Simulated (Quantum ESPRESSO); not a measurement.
## TiNi: wannier calculation (part 1 of 2)

TiNi (Pm-3m, 2 atoms in the cell), computed with Kohn-Sham DFT of a periodic cell, PBE, SG15 PBE 1.2, spin-polarised (Quantum ESPRESSO 7.5).

The structure derives from a Materials Project entry.

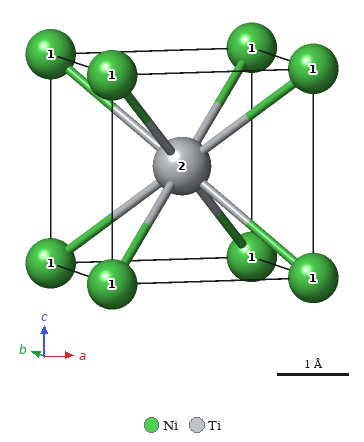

The input geometry (ball-and-stick view of the cell of the calculation, seen slightly off an axis; atoms are numbered from 1 in the order of the input).

## The input
```
&CONTROL
  calculation = 'scf'
  prefix = 'pwscf'
  outdir = './tmp'
  pseudo_dir = './pseudo'
  tprnfor = .true.
  tstress = .true.
  disk_io = 'low'
/
&SYSTEM
  ibrav = 0
  nat = 2
  ntyp = 2
  ecutwfc = 70
  nbnd = 25
  occupations = 'smearing'
  smearing = 'fd'
  degauss = 0.00367493
  nspin = 2
  starting_magnetization(1) = 0.0556
  starting_magnetization(2) = 0.0833
/
&ELECTRONS
  conv_thr = 4d-10
  electron_maxstep = 120
  mixing_beta = 0.3
/
ATOMIC_SPECIES
Ni    58.6934 Ni_ONCV_PBE-1.2.upf
Ti    47.8670 Ti_ONCV_PBE-1.2.upf
CELL_PARAMETERS angstrom
   2.9880661300    0.0000000000    0.0000000000
   0.0000000000    2.9880661300    0.0000000000
   0.0000000000    0.0000000000    2.9880661300
ATOMIC_POSITIONS crystal
Ni     0.0000000000    0.0000000000    0.0000000000
Ti     0.5000000000    0.5000000000    0.5000000000
K_POINTS automatic
7 7 7 0 0 0
```

## File pw2wan_up.in
```
&INPUTPP
  prefix = 'pwscf'
  outdir = './tmp'
  seedname = 'w_up'
  write_mmn = .true.
  write_amn = .true.
  spin_component = 'up'
  scdm_proj = .true.
  scdm_entanglement = 'erfc'
  scdm_mu = 19.38
  scdm_sigma = 3
/
```

## File pw2wan_dn.in
```
&INPUTPP
  prefix = 'pwscf'
  outdir = './tmp'
  seedname = 'w_dn'
  write_mmn = .true.
  write_amn = .true.
  spin_component = 'down'
  scdm_proj = .true.
  scdm_entanglement = 'erfc'
  scdm_mu = 21.38
  scdm_sigma = 3
/
```

## File bands.in
```
&CONTROL
  calculation = 'bands'
  prefix = 'pwscf'
  outdir = './tmp'
  pseudo_dir = './pseudo'
  disk_io = 'low'
/
&SYSTEM
  ibrav = 0
  nat = 2
  ntyp = 2
  ecutwfc = 70
  nbnd = 37
  occupations = 'smearing'
  smearing = 'fd'
  degauss = 0.00367493
  nspin = 2
  starting_magnetization(1) = 0.0556
  starting_magnetization(2) = 0.0833
/
&ELECTRONS
  conv_thr = 1d-08
  electron_maxstep = 120
  mixing_beta = 0.3
  diago_full_acc = .true.
/
ATOMIC_SPECIES
Ni    58.6934 Ni_ONCV_PBE-1.2.upf
Ti    47.8670 Ti_ONCV_PBE-1.2.upf
CELL_PARAMETERS angstrom
   2.9880661300    0.0000000000    0.0000000000
   0.0000000000    2.9880661300    0.0000000000
   0.0000000000    0.0000000000    2.9880661300
ATOMIC_POSITIONS crystal
Ni     0.0000000000    0.0000000000    0.0000000000
Ti     0.5000000000    0.5000000000    0.5000000000
K_POINTS crystal
93
  0.00000000   0.00000000   0.00000000 1
  0.00000000   0.04166700   0.00000000 1
  0.00000000   0.08333300   0.00000000 1
  0.00000000   0.12500000   0.00000000 1
  0.00000000   0.16666700   0.00000000 1
  0.00000000   0.20833300   0.00000000 1
  0.00000000   0.25000000   0.00000000 1
  0.00000000   0.29166700   0.00000000 1
  0.00000000   0.33333300   0.00000000 1
  0.00000000   0.37500000   0.00000000 1
  0.00000000   0.41666700   0.00000000 1
  0.00000000   0.45833300   0.00000000 1
  0.00000000   0.50000000   0.00000000 1
  0.04166700   0.50000000   0.00000000 1
  0.08333300   0.50000000   0.00000000 1
  0.12500000   0.50000000   0.00000000 1
  0.16666700   0.50000000   0.00000000 1
  0.20833300   0.50000000   0.00000000 1
  0.25000000   0.50000000   0.00000000 1
  0.29166700   0.50000000   0.00000000 1
  0.33333300   0.50000000   0.00000000 1
  0.37500000   0.50000000   0.00000000 1
  0.41666700   0.50000000   0.00000000 1
  0.45833300   0.50000000   0.00000000 1
  0.50000000   0.50000000   0.00000000 1
  0.47058800   0.47058800   0.00000000 1
  0.44117600   0.44117600   0.00000000 1
  0.41176500   0.41176500   0.00000000 1
  0.38235300   0.38235300   0.00000000 1
  0.35294100   0.35294100   0.00000000 1
  0.32352900   0.32352900   0.00000000 1
  0.29411800   0.29411800   0.00000000 1
  0.26470600   0.26470600   0.00000000 1
  0.23529400   0.23529400   0.00000000 1
  0.20588200   0.20588200   0.00000000 1
  0.17647100   0.17647100   0.00000000 1
  0.14705900   0.14705900   0.00000000 1
  0.11764700   0.11764700   0.00000000 1
  0.08823500   0.08823500   0.00000000 1
  0.05882400   0.05882400   0.00000000 1
  0.02941200   0.02941200   0.00000000 1
  0.00000000   0.00000000   0.00000000 1
  0.02381000   0.02381000   0.02381000 1
  0.04761900   0.04761900   0.04761900 1
  0.07142900   0.07142900   0.07142900 1
  0.09523800   0.09523800   0.09523800 1
  0.11904800   0.11904800   0.11904800 1
  0.14285700   0.14285700   0.14285700 1
  0.16666700   0.16666700   0.16666700 1
  0.19047600   0.19047600   0.19047600 1
  0.21428600   0.21428600   0.21428600 1
  0.23809500   0.23809500   0.23809500 1
  0.26190500   0.26190500   0.26190500 1
  0.28571400   0.28571400   0.28571400 1
  0.30952400   0.30952400   0.30952400 1
  0.33333300   0.33333300   0.33333300 1
  0.35714300   0.35714300   0.35714300 1
  0.38095200   0.38095200   0.38095200 1
  0.40476200   0.40476200   0.40476200 1
  0.42857100   0.42857100   0.42857100 1
  0.45238100   0.45238100   0.45238100 1
  0.47619000   0.47619000   0.47619000 1
  0.50000000   0.50000000   0.50000000 1
  0.47058800   0.50000000   0.47058800 1
  0.44117600   0.50000000   0.44117600 1
  0.41176500   0.50000000   0.41176500 1
  0.38235300   0.50000000   0.38235300 1
  0.35294100   0.50000000   0.35294100 1
  0.32352900   0.50000000   0.32352900 1
  0.29411800   0.50000000   0.29411800 1
  0.26470600   0.50000000   0.26470600 1
  0.23529400   0.50000000   0.23529400 1
  0.20588200   0.50000000   0.20588200 1
  0.17647100   0.50000000   0.17647100 1
  0.14705900   0.50000000   0.14705900 1
  0.11764700   0.50000000   0.11764700 1
  0.08823500   0.50000000   0.08823500 1
  0.05882400   0.50000000   0.05882400 1
  0.02941200   0.50000000   0.02941200 1
  0.00000000   0.50000000   0.00000000 1
  0.50000000   0.50000000   0.00000000 1
  0.50000000   0.50000000   0.04166700 1
  0.50000000   0.50000000   0.08333300 1
  0.50000000   0.50000000   0.12500000 1
  0.50000000   0.50000000   0.16666700 1
  0.50000000   0.50000000   0.20833300 1
  0.50000000   0.50000000   0.25000000 1
  0.50000000   0.50000000   0.29166700 1
  0.50000000   0.50000000   0.33333300 1
  0.50000000   0.50000000   0.37500000 1
  0.50000000   0.50000000   0.41666700 1
  0.50000000   0.50000000   0.45833300 1
  0.50000000   0.50000000   0.50000000 1
```

Hardware: 1 thread of Intel Xeon @ 2.50GHz (Skylake/Cascade Lake), 192 GiB of memory available, shared host.

Command:
```bash
OMP_NUM_THREADS=1 pw.x -in pw.in > pw.out
OMP_NUM_THREADS=1 pw.x -in nscf.in > nscf.out
wannier90.x -pp w_up
OMP_NUM_THREADS=1 pw2wannier90.x -in pw2wan_up.in > pw2wan_up.out
wannier90.x w_up
wannier90.x -pp w_dn
OMP_NUM_THREADS=1 pw2wannier90.x -in pw2wan_dn.in > pw2wan_dn.out
wannier90.x w_dn
OMP_NUM_THREADS=1 pw.x -in bands.in > bands.out
```

## Output
```
This program is part of the open-source Quantum ESPRESSO suite
     for quantum simulation of materials; please cite
         "P. Giannozzi et al., J. Phys.:Condens. Matter 21 395502 (2009);
         "P. Giannozzi et al., J. Phys.:Condens. Matter 29 465901 (2017);
         "P. Giannozzi et al., J. Chem. Phys. 152 154105 (2020);
          URL
     in publications or presentations arising from this work. More details at

     Message from routine setup:
     using ibrav=0 with symmetry is DISCOURAGED, use correct ibrav instead

     G-vector sticks info
     --------------------
     sticks:   dense  smooth     PW     G-vecs:    dense   smooth      PW
     Sum         717     717    221                14243    14243    2373

     Using Slab Decomposition

     bravais-lattice index     =            0
     lattice parameter (alat)  =       5.6466  a.u.
     unit-cell volume          =     180.0393 (a.u.)^3
     number of atoms/cell      =            2
     number of atomic types    =            2
     number of electrons       =        30.00
     number of Kohn-Sham states=           25
     kinetic-energy cutoff     =      70.0000  Ry
     charge density cutoff     =     280.0000  Ry
     scf convergence threshold =      4.0E-10
     mixing beta               =       0.3000
     number of iterations used =            8  plain     mixing
     Exchange-correlation= PBE
                           (   1   4   3   4   0   0   0)

     celldm(1)=   5.646627  celldm(2)=   0.000000  celldm(3)=   0.000000
     celldm(4)=   0.000000  celldm(5)=   0.000000  celldm(6)=   0.000000

     crystal axes: (cart. coord. in units of alat)
               a(1) = (   1.000000   0.000000   0.000000 )
               a(2) = (   0.000000   1.000000   0.000000 )
               a(3) = (   0.000000   0.000000   1.000000 )

     reciprocal axes: (cart. coord. in units 2 pi/alat)
               b(1) = (  1.000000  0.000000  0.000000 )
               b(2) = (  0.000000  1.000000  0.000000 )
               b(3) = (  0.000000  0.000000  1.000000 )

     PseudoPot. # 1 for Ni read from file:
     Ni_ONCV_PBE-1.2.upf
     Pseudo is Norm-conserving, Zval = 18.0
     Generated using ONCVPSP code by D. R. Hamann
     Using radial grid of  602 points,  6 beta functions with:
                l(1) =   0
                l(2) =   0
                l(3) =   1
                l(4) =   1
                l(5) =   2
                l(6) =   2

     PseudoPot. # 2 for Ti read from file:
     Ti_ONCV_PBE-1.2.upf
     Pseudo is Norm-conserving, Zval = 12.0
     Generated using ONCVPSP code by D. R. Hamann
     Using radial grid of  602 points,  6 beta functions with:
                l(1) =   0
                l(2) =   0
                l(3) =   1
                l(4) =   1
                l(5) =   2
                l(6) =   2

     atomic species   valence    mass     pseudopotential
     Ni               18.00    58.69340     Ni( 1.00)
     Ti               12.00    47.86700     Ti( 1.00)

     Starting magnetic structure
     atomic species   magnetization
     Ni              0.056
     Ti              0.083

     48 Sym. Ops., with inversion, found

   Cartesian axes

     site n.     atom                  positions (alat units)
         1        Ni     tau(   1) = (   0.0000000   0.0000000   0.0000000  )
         2        Ti     tau(   2) = (   0.5000000   0.5000000   0.5000000  )

     number of k points=    20  Fermi-Dirac smearing, width (Ry)=  0.0037
                       cart. coord. in units 2pi/alat
        k(    1) = (   0.0000000   0.0000000   0.0000000), wk =   0.0029155
        k(    2) = (   0.0000000   0.0000000   0.1428571), wk =   0.0174927
        k(    3) = (   0.0000000   0.0000000   0.2857143), wk =   0.0174927
        k(    4) = (   0.0000000   0.0000000   0.4285714), wk =   0.0174927
        k(    5) = (   0.0000000   0.1428571   0.1428571), wk =   0.0349854
        k(    6) = (   0.0000000   0.1428571   0.2857143), wk =   0.0699708
        k(    7) = (   0.0000000   0.1428571   0.4285714), wk =   0.0699708
        k(    8) = (   0.0000000   0.2857143   0.2857143), wk =   0.0349854
        k(    9) = (   0.0000000   0.2857143   0.4285714), wk =   0.0699708
        k(   10) = (   0.0000000   0.4285714   0.4285714), wk =   0.0349854
        k(   11) = (   0.1428571   0.1428571   0.1428571), wk =   0.0233236
        k(   12) = (   0.1428571   0.1428571   0.2857143), wk =   0.0699708
        k(   13) = (   0.1428571   0.1428571   0.4285714), wk =   0.0699708
        k(   14) = (   0.1428571   0.2857143   0.2857143), wk =   0.0699708
        k(   15) = (   0.1428571   0.2857143   0.4285714), wk =   0.1399417
        k(   16) = (   0.1428571   0.4285714   0.4285714), wk =   0.0699708
        k(   17) = (   0.2857143   0.2857143   0.2857143), wk =   0.0233236
        k(   18) = (   0.2857143   0.2857143   0.4285714), wk =   0.0699708
        k(   19) = (   0.2857143   0.4285714   0.4285714), wk =   0.0699708
        k(   20) = (   0.4285714   0.4285714   0.4285714), wk =   0.0233236

     Dense  grid:    14243 G-vectors     FFT dimensions: (  32,  32,  32)

     Generating pointlists ...
     new r_m :   0.3572 (alat units)  2.0172 (a.u.) for type    1
     new r_m :   0.3572 (alat units)  2.0172 (a.u.) for type    2

     Initial potential from superposition of free atoms

     starting charge      29.8588, renormalised to      30.0000
     Starting wfcs are random

     Self-consistent Calculation

     iteration #  1     ecut=    70.00 Ry     beta= 0.30
     Davidson diagonalization with overlap
     ethr =  1.00E-02,  avg # of iterations =  9.3

     total energy              =    -423.65314505 Ry
     estimated scf accuracy    <       0.34862409 Ry

     total magnetization       =     0.52 Bohr mag/cell
     absolute magnetization    =     0.52 Bohr mag/cell

     iteration #  2     ecut=    70.00 Ry     beta= 0.30
     Davidson diagonalization with overlap
     ethr =  1.16E-03,  avg # of iterations =  1.5

     total energy              =    -423.58645602 Ry
     estimated scf accuracy    <       1.48134627 Ry

     total magnetization       =     1.62 Bohr mag/cell
     absolute magnetization    =     1.62 Bohr mag/cell

     iteration #  3     ecut=    70.00 Ry     beta= 0.30
     Davidson diagonalization with overlap
     ethr =  1.16E-03,  avg # of iterations =  1.1

     total energy              =    -423.74065727 Ry
     estimated scf accuracy    <       0.09598802 Ry

     total magnetization       =     0.61 Bohr mag/cell
     absolute magnetization    =     0.61 Bohr mag/cell

     iteration #  4     ecut=    70.00 Ry     beta= 0.30
     Davidson diagonalization with overlap
     ethr =  3.20E-04,  avg # of iterations =  1.4

     total energy              =    -423.74887554 Ry
     estimated scf accuracy    <       0.00889903 Ry

     total magnetization       =     0.59 Bohr mag/cell
     absolute magnetization    =     0.60 Bohr mag/cell

     iteration #  5     ecut=    70.00 Ry     beta= 0.30
     Davidson diagonalization with overlap
     ethr =  2.97E-05,  avg # of iterations =  1.7

     total energy              =    -423.75052832 Ry
     estimated scf accuracy    <       0.00526719 Ry

     total magnetization       =     0.37 Bohr mag/cell
     absolute magnetization    =     0.37 Bohr mag/cell

     iteration #  6     ecut=    70.00 Ry     beta= 0.30
     Davidson diagonalization with overlap
     ethr =  1.76E-05,  avg # of iterations =  1.1

     total energy              =    -423.75196118 Ry
     estimated scf accuracy    <       0.00290565 Ry

     total magnetization       =     0.21 Bohr mag/cell
     absolute magnetization    =     0.23 Bohr mag/cell

     iteration #  7     ecut=    70.00 Ry     beta= 0.30
     Davidson diagonalization with overlap
     ethr =  9.69E-06,  avg # of iterations =  1.1

     total energy              =    -423.75222606 Ry
     estimated scf accuracy    <       0.00039840 Ry

     total magnetization       =     0.20 Bohr mag/cell
     absolute magnetization    =     0.21 Bohr mag/cell

     iteration #  8     ecut=    70.00 Ry     beta= 0.30
     Davidson diagonalization with overlap
     ethr =  1.33E-06,  avg # of iterations =  1.8

     total energy              =    -423.75233282 Ry
     estimated scf accuracy    <       0.00003536 Ry

     total magnetization       =     0.14 Bohr mag/cell
     absolute magnetization    =     0.15 Bohr mag/cell

     iteration #  9     ecut=    70.00 Ry     beta= 0.30
     Davidson diagonalization with overlap
     ethr =  1.18E-07,  avg # of iterations =  1.5

     total energy              =    -423.75238572 Ry
     estimated scf accuracy    <       0.00003975 Ry

     total magnetization       =     0.14 Bohr mag/cell
     absolute magnetization    =     0.15 Bohr mag/cell

     iteration # 10     ecut=    70.00 Ry     beta= 0.30
     Davidson diagonalization with overlap
     ethr =  1.18E-07,  avg # of iterations =  2.0

     total energy              =    -423.75241577 Ry
     estimated scf accuracy    <       0.00001729 Ry

     total magnetization       =     0.11 Bohr mag/cell
     absolute magnetization    =     0.11 Bohr mag/cell

     iteration # 11     ecut=    70.00 Ry     beta= 0.30
     Davidson diagonalization with overlap
     ethr =  5.76E-08,  avg # of iterations =  1.0

     total energy              =    -423.75238879 Ry
     estimated scf accuracy    <       0.00001462 Ry

     total magnetization       =     0.11 Bohr mag/cell
     absolute magnetization    =     0.11 Bohr mag/cell

     iteration # 12     ecut=    70.00 Ry     beta= 0.30
     Davidson diagonalization with overlap
     ethr =  4.87E-08,  avg # of iterations =  2.0

     total energy              =    -423.75246773 Ry
     estimated scf accuracy    <       0.00000126 Ry

     total magnetization       =     0.06 Bohr mag/cell
     absolute magnetization    =     0.06 Bohr mag/cell

     iteration # 13     ecut=    70.00 Ry     beta= 0.30
     Davidson diagonalization with overlap
     ethr =  4.22E-09,  avg # of iterations =  1.9

     total energy              =    -423.75246642 Ry
     estimated scf accuracy    <       0.00000094 Ry

     total magnetization       =     0.05 Bohr mag/cell
     absolute magnetization    =     0.05 Bohr mag/cell

     iteration # 14     ecut=    70.00 Ry     beta= 0.30
     Davidson diagonalization with overlap
     ethr =  3.15E-09,  avg # of iterations =  1.5

     total energy              =    -423.75246504 Ry
     estimated scf accuracy    <       0.00000111 Ry

     total magnetization       =     0.05 Bohr mag/cell
     absolute magnetization    =     0.06 Bohr mag/cell

     iteration # 15     ecut=    70.00 Ry     beta= 0.30
     Davidson diagonalization with overlap
     ethr =  3.15E-09,  avg # of iterations =  2.0

     total energy              =    -423.75246278 Ry
     estimated scf accuracy    <       0.00000103 Ry

     total magnetization       =     0.06 Bohr mag/cell
     absolute magnetization    =     0.06 Bohr mag/cell

     iteration # 16     ecut=    70.00 Ry     beta= 0.30
     Davidson diagonalization with overlap
     ethr =  3.15E-09,  avg # of iterations =  2.0

     total energy              =    -423.75246501 Ry
     estimated scf accuracy    <       0.00000138 Ry

     total magnetization       =     0.06 Bohr mag/cell
     absolute magnetization    =     0.06 Bohr mag/cell

     iteration # 17     ecut=    70.00 Ry     beta= 0.30
     Davidson diagonalization with overlap
     ethr =  3.15E-09,  avg # of iterations =  1.8

     total energy              =    -423.75246703 Ry
     estimated scf accuracy    <       0.00000111 Ry

     total magnetization       =     0.06 Bohr mag/cell
     absolute magnetization    =     0.06 Bohr mag/cell

     iteration # 18     ecut=    70.00 Ry     beta= 0.30
     Davidson diagonalization with overlap
     ethr =  3.15E-09,  avg # of iterations =  2.0

     total energy              =    -423.75246469 Ry
     estimated scf accuracy    <       0.00000083 Ry

     total magnetization       =     0.05 Bohr mag/cell
     absolute magnetization    =     0.05 Bohr mag/cell

     iteration # 19     ecut=    70.00 Ry     beta= 0.30
     Davidson diagonalization with overlap
     ethr =  2.76E-09,  avg # of iterations =  2.0

     total energy              =    -423.75247231 Ry
     estimated scf accuracy    <       0.00000032 Ry

     total magnetization       =     0.03 Bohr mag/cell
     absolute magnetization    =     0.03 Bohr mag/cell

     iteration # 20     ecut=    70.00 Ry     beta= 0.30
     Davidson diagonalization with overlap
     ethr =  1.05E-09,  avg # of iterations =  1.9

     total energy              =    -423.75246502 Ry
     estimated scf accuracy    <       0.00000039 Ry

     total magnetization       =     0.04 Bohr mag/cell
     absolute magnetization    =     0.04 Bohr mag/cell

     iteration # 21     ecut=    70.00 Ry     beta= 0.30
     Davidson diagonalization with overlap
     ethr =  1.05E-09,  avg # of iterations =  2.6

     total energy              =    -423.75247108 Ry
     estimated scf accuracy    <       0.00000010 Ry

     total magnetization       =     0.02 Bohr mag/cell
     absolute magnetization    =     0.02 Bohr mag/cell

     iteration # 22     ecut=    70.00 Ry     beta= 0.30
     Davidson diagonalization with overlap
     ethr =  3.46E-10,  avg # of iterations =  3.0

     total energy              =    -423.75247680 Ry
     estimated scf accuracy    <       0.00000001 Ry

     total magnetization       =     0.00 Bohr mag/cell
     absolute magnetization    =     0.00 Bohr mag/cell

     iteration # 23     ecut=    70.00 Ry     beta= 0.30
     Davidson diagonalization with overlap
     ethr =  3.58E-11,  avg # of iterations =  2.0

     total energy              =    -423.75247681 Ry
     estimated scf accuracy    <          4.1E-09 Ry

     total magnetization       =    -0.00 Bohr mag/cell
     absolute magnetization    =     0.00 Bohr mag/cell

     iteration # 24     ecut=    70.00 Ry     beta= 0.30
     Davidson diagonalization with overlap
     ethr =  1.35E-11,  avg # of iterations =  1.9

     Magnetic moment per site  (integrated on atomic sphere of radius R)
     atom   1 (R=0.357)  charge= 16.9955  magn= -0.0000
     atom   2 (R=0.357)  charge=  9.9870  magn= -0.0002

     End of self-consistent calculation

 ------ SPIN UP ------------

          k = 0.0000 0.0000 0.0000 (  1791 PWs)   bands (ev):
```

The Quantum ESPRESSO run behind this (2 atoms in its input) needed 5.4 min of wall time on one thread of Intel Xeon Platinum 8259CL (Skylake/Cascade Lake). The machine was shared with other jobs, which can slow a run.
